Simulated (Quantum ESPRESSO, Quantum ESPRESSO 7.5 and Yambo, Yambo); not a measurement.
**Excitons of SnS2 (P-3m1) on ever denser meshes**

Wanted: excitons and ε₂ of SnS2 (P-3m1), with cost.

Calculated with Quantum ESPRESSO 7.5 and Yambo 5.3.0; PBE and many-body steps on it, plane waves.

**1. The starting structure**

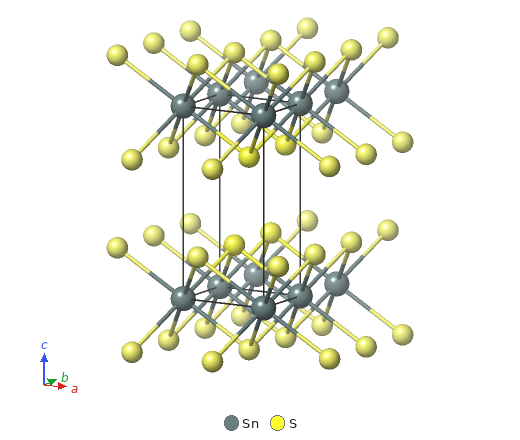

The cell as given, slightly off an axis (tin teal, sulfur yellow). 1×2×1 cells are drawn. Some periodic images of atoms are drawn too.

Structure file:

```cif
data_structure
_symmetry_space_group_name_H-M 'P-3m1'
_symmetry_Int_Tables_number 164
_cell_length_a 3.6456
_cell_length_b 3.6456
_cell_length_c 5.8934
_cell_angle_alpha 90.000
_cell_angle_beta 90.000
_cell_angle_gamma 120.000
_cell_volume 67.83
loop_
_atom_site_label
_atom_site_type_symbol
_atom_site_symmetry_multiplicity
_atom_site_Wyckoff_symbol
_atom_site_fract_x
_atom_site_fract_y
_atom_site_fract_z
_atom_site_occupancy
Sn1 Sn 1 a 0.00000 0.00000 0.00000 1
S1 S 2 d 0.33333 0.66667 0.25275 1
```

Geometry: measured lattice (from a paper); atoms relaxed with PBE; the structure entry is the Materials Project's. The runs that relaxed it are not among those shown.

**2. Empty states on the mesh, 3×3×2 mesh, 117 bands**

This step: Quantum ESPRESSO 7.5; DFT, PBE, plane waves, norm-conserving pseudopotentials.

The sums over transitions need many empty states on a uniform mesh; this step solves for them.

The input, pw.in:

```
&control
  calculation = 'nscf'
  prefix = 'x'
  outdir = 'o'
  pseudo_dir = 'pseudo'
/
&system
  ibrav = 0
  nat = 3
  ntyp = 2
  ecutwfc = 84.0
  nbnd = 117
  force_symmorphic = .true.
/
&electrons
  conv_thr = 1e-9
  electron_maxstep = 80
  diago_full_acc = .true.
  diago_thr_init = 5e-6
/
ATOMIC_SPECIES
  Sn 118.71 Sn.upf
  S 32.06 S.upf
CELL_PARAMETERS angstrom
  3.6455998776 0.0000000284 0.0000000000
  -1.8227999634 3.1571820918 0.0000000000
  0.0000000000 0.0000000000 5.8934000000
ATOMIC_POSITIONS crystal
  Sn 0.0000000000 0.0000000000 0.0000000000
  S 0.3333333333 0.6666666667 0.2527495610
  S 0.6666666667 0.3333333333 0.7472504390
K_POINTS automatic
  3 3 2 0 0 0
```

Started as:

```bash
OMP_NUM_THREADS=1 mpirun -n 16 pw.x -nk 4 -in pw.in > pw.out
```

The log of the run:

```text
Program PWSCF v.7.5 starts

     This program is part of the open-source Quantum ESPRESSO suite
     for quantum simulation of materials; please cite
         "P. Giannozzi et al., J. Phys.:Condens. Matter 21 395502 (2009);
         "P. Giannozzi et al., J. Phys.:Condens. Matter 29 465901 (2017);
         "P. Giannozzi et al., J. Chem. Phys. 152 154105 (2020);
     in publications or presentations arising from this work. More details at

     Atomic positions and unit cell read from directory:
     o/x.save/

     Message from routine setup:
[...]
51.3272  51.8013  52.0656  52.7524  53.2977  53.7243  54.3649  55.2286
     [... 3 further rows ...]
    68.9548  69.5324  69.6048  70.2432  70.3209  70.6936  72.4925  72.6224
    73.0970  73.2621  73.3563  74.0656  74.1608

          k =-0.0000 0.3849-0.3093 (  5940 PWs)   bands (ev):

     [... further k-points ...]

     highest occupied, lowest unoccupied level (ev):     7.4434    9.3137

     XML data file, pseudopotentials, collected wavefunctions

=------------------------------------------------------------------------------=
   JOB DONE.
=------------------------------------------------------------------------------=
```

The job ended after 4 s (16 MPI ranks of Arm Neoverse V2, shared host; peak memory 0.95 GiB).

This step gave:

* gap: 1.870 eV
* k of the valence top: 0, 0, 0
* k of the conduction bottom: 0, 0.3333, -0.5
* least direct gap: 1.920 eV
* k points computed: 6
* lowest point of the top converged band, above the valence top: 65.6509 eV

On this mesh the gap is 1.870 eV.

The density comes from a self-consistent run that is not shown.

**3. Conversion and set-up**

This step: Yambo 5.3.0; conversion and set-up on PBE, plane waves, norm-conserving pseudopotentials.

The states are converted to the many-body program's format and the q mesh is built.

Started as:

```bash
(cd o/x.save; p2y > p2y.log; mv SAVE ../..); yambo > setup.log
```

The log of the run:

```text
 Yambo, version 5.3.0

 [02] CORE Variables Setup
 =========================

  [02.01] Unit cells
  ==================

  Cell kind             :  HCP
  Atoms in the cell     :  Sn  S
  number of Sn atoms    :  1
  number of S  atoms    :  2

  List of atomic masses
  Mass of Sn    :  118.7100
  Mass of S     :  32.06000

  List of atomic coordinates    : [cc]
  Sn1       :  0.000000  0.000000  0.000000  order 1
  S1       : -0.313360E-7   3.97747      2.81485     order 2
  S2       :  3.444593  1.988737  8.322062  order 3

[...]
IBZ Q-points                                      :   6
 BZ  Q-points                                      :  18

 K/Q-points units:
 rlu = crystal or reduced units; cc = cartesian coordinates; iku = interal k-units

 Q [1]          [rlu]:  0.000000  0.000000  0.000000
 Q [2]          [rlu]:  0.000000  0.000000 -0.500000
 Q [3]          [rlu]:  0.71465E-16  0.33333       0.0000
 Q [4]          [rlu]:  0.71465E-16  0.33333     -0.50000
 Q [5]          [rlu]:  0.333333  0.333333  0.000000
 Q [6]          [rlu]:  0.333333  0.333333 -0.500000

  [03.01] X indexes
  =================

   [03.01.01] Sigma indexes
   ========================

 [06] Game Over & Game summary
```

**4. Screening and self-energy, 3×3×2 mesh, 117 bands, screening to 129.3 eV**

G0W0 replaces the xc potential by the self-energy, built once from these orbitals. Only a window of levels is corrected, while the sums run over the empty bands that the input names.

This step: G0W0 on PBE, plane waves, norm-conserving pseudopotentials.

The input, gw1.in:

```
HF_and_locXC
gw0
dyson
ppa
em1d
rim_cut
RandQpts= 1000000
RandGvec= 1 RL
EXXRLvcs= 84 Ry
VXCRLvcs= 336 Ry
Chimod= "HARTREE"
% BndsRnXp
 1 | 117 |
%
NGsBlkXp= 9.5 Ry
% LongDrXp
 1 | 1 | 1 |
%
% GbndRnge
 1 | 117 |
%
DysSolver= "n"
ExtendOut
PPAPntXp= 27.21138 eV
% QPkrange
 1 | 1 | 16 | 19 |
 4 | 4 | 16 | 19 |
%
```

Started as:

```bash
OMP_NUM_THREADS=1 mpirun -n 16 yambo -F gw1.in -J gw1 -C gw1 > gw1.log
```

The log of the run:

```text
 Yambo, version 5.3.0

 [02] CORE Variables Setup
 =========================

  [... cell, symmetries and grids as in the set-up ...]

  [02.05] Energies & Occupations
  ==============================

  [X] === General ===
  [X] Electronic Temperature                        :  0.000000  0.000000 [eV K]
  [X] Bosonic    Temperature                        :  0.000000  0.000000 [eV K]
  [X] Finite Temperature mode                       : no
  [X] El. density                                   :  0.50124E+24 [cm-3]
[...]
QP @ state[ 1 ] b range                          :  16  19
   QP @ state[ 2 ] K range                          :   4   4
   QP @ state[ 2 ] b range                          :  16  19
   GF energies kind                                 : Perdew, Burke & Ernzerhof(X)+Perdew, Burke & Ernzerhof(C)
   GF WF`s kind                                     : Perdew, Burke & Ernzerhof(X)+Perdew, Burke & Ernzerhof(C)
   Xs energies kind                                 : Perdew, Burke & Ernzerhof(X)+Perdew, Burke & Ernzerhof(C)
   Xs WF`s kind                                     : Perdew, Burke & Ernzerhof(X)+Perdew, Burke & Ernzerhof(C)

 [11] Game Over & Game summary
```

Numbers from this step:

| Item | Value |
| --- | --- |
| G0W0 gap on the points computed | 2.761 eV |
| starting gap on the mesh | 1.870 eV |
| k of the valence top | 0, 0, 0 |
| k of the conduction bottom | 0, 0.3333, -0.5 |
| least direct G0W0 gap on the computed points | 2.831 eV |

The gap on the mesh goes from 1.87 eV to 2.76 eV, a correction of +0.89 eV.

The gap opens by 0.890 eV; the next steps shift the empty bands rigidly by 0.911 eV, the correction at the start's least direct gap. The exciton steps add spin-orbit coupling, which this shift does not hold.

**5. Empty states on the mesh, 3×3×2 mesh, 64 bands**

This step: Quantum ESPRESSO 7.5; DFT, PBE with spin-orbit coupling, plane waves, norm-conserving pseudopotentials.

Changes to pw.in since step 2:

```diff
@@ -11,4 +11,6 @@
   ecutwfc = 84.0
-  nbnd = 117
+  nbnd = 64
   force_symmorphic = .true.
+  noncolin = .true.
+  lspinorb = .true.
 /
```

Started as:

```bash
OMP_NUM_THREADS=1 mpirun -n 16 pw.x -nk 4 -in pw.in > pw.out
```

The log of the run:

```text
[banner, memory and clock lines left out]
Program PWSCF v.7.5 starts

     Atomic positions and unit cell read from directory:
     o/x.save/

     Message from routine setup:
     using ibrav=0 with symmetry is DISCOURAGED, use correct ibrav instead

     bravais-lattice index     =            0
     lattice parameter (alat)  =       6.8892  a.u.
     unit-cell volume          =     457.7530 (a.u.)^3
     number of atoms/cell      =            3
     number of atomic types    =            2
     number of electrons       =        34.00
[...]
k = 0.0000 0.0000-0.3093 (  5936 PWs)   bands (ev):

  -121.3804-121.3804 -82.4342 -82.4342 -74.8732 -74.8732 -74.8674 -74.8674
[...]
k =-0.0000 0.3849 0.0000 (  5960 PWs)   bands (ev):

  -121.3804-121.3804 -82.4343 -82.4343 -74.8736 -74.8736 -74.8675 -74.8675
[...]
18.6748  18.6748  19.4745  19.4745  20.2923  20.2923  21.1930  21.1930
    22.2908  22.2908  22.3788  22.3788  24.5502  24.5502  24.7521  24.7521

          k =-0.0000 0.3849-0.3093 (  5940 PWs)   bands (ev):

     [... further k-points ...]

     highest occupied, lowest unoccupied level (ev):     7.4547    9.3205

     XML data file, pseudopotentials, collected wavefunctions
```

Wall time 4.2 s (16 MPI ranks); peak memory 1 GiB.

This step gave:

| Property | Result |
| --- | --- |
| gap | 1.866 eV |
| k of the valence top | 0, 0, 0 |
| k of the conduction bottom | 0, 0.3333, -0.5 |
| least direct gap | 1.918 eV |
| k points computed | 6 |
| lowest point of the top converged band, above the valence top | 14.12 eV |

On this mesh the gap is 1.866 eV.

The density comes from a self-consistent run that is not shown, made with spin-orbit coupling and fully relativistic files.

**6. Conversion and set-up**

This step: Yambo 5.3.0; conversion and set-up on PBE with spin-orbit coupling, plane waves, norm-conserving pseudopotentials.

Started as:

```bash
(cd o/x.save; p2y > p2y.log; mv SAVE ../..); yambo > setup.log
```

The log of the run:

```text
 Yambo, version 5.3.0

 [02] CORE Variables Setup
 =========================

  [02.01] Unit cells
  ==================

  Cell kind             :  HCP
  Atoms in the cell     :  Sn  S
  number of Sn atoms    :  1
  number of S  atoms    :  2

  List of atomic masses
  Mass of Sn    :  118.7100
  Mass of S     :  32.06000

  List of atomic coordinates    : [cc]
  Sn1       :  0.000000  0.000000  0.000000  order 1
  S1       : -0.313360E-7   3.97747      2.81485     order 2
  S2       :  3.444593  1.988737  8.322062  order 3

[...]
IBZ Q-points                                      :   6
 BZ  Q-points                                      :  18

 K/Q-points units:
 rlu = crystal or reduced units; cc = cartesian coordinates; iku = interal k-units

 Q [1]          [rlu]:  0.000000  0.000000  0.000000
 Q [2]          [rlu]:  0.000000  0.000000 -0.500000
 Q [3]          [rlu]:  0.71465E-16  0.33333       0.0000
 Q [4]          [rlu]:  0.71465E-16  0.33333     -0.50000
 Q [5]          [rlu]:  0.333333  0.333333  0.000000
 Q [6]          [rlu]:  0.333333  0.333333 -0.500000

  [03.01] X indexes
  =================

   [03.01.01] Sigma indexes
   ========================

 [06] Game Over & Game summary
```

(Continued in part 2 of 4.)

[Paths, hosts, dates, memory and timing lines, banners, echoed tables and standing remarks are left out of the program output.]

[Logs are printed without paths, hosts, clocks, repeated set-up lines and the standing remarks that a program may print on its own settings, such as how far it seeks lower states.]

[Runs of the session that timed out or met a known fault of the program may be left out.]

[Hosts, paths, dates, database ids (printed as entryN), source tags and the programs' standing remarks are cut or masked in the printed files.]
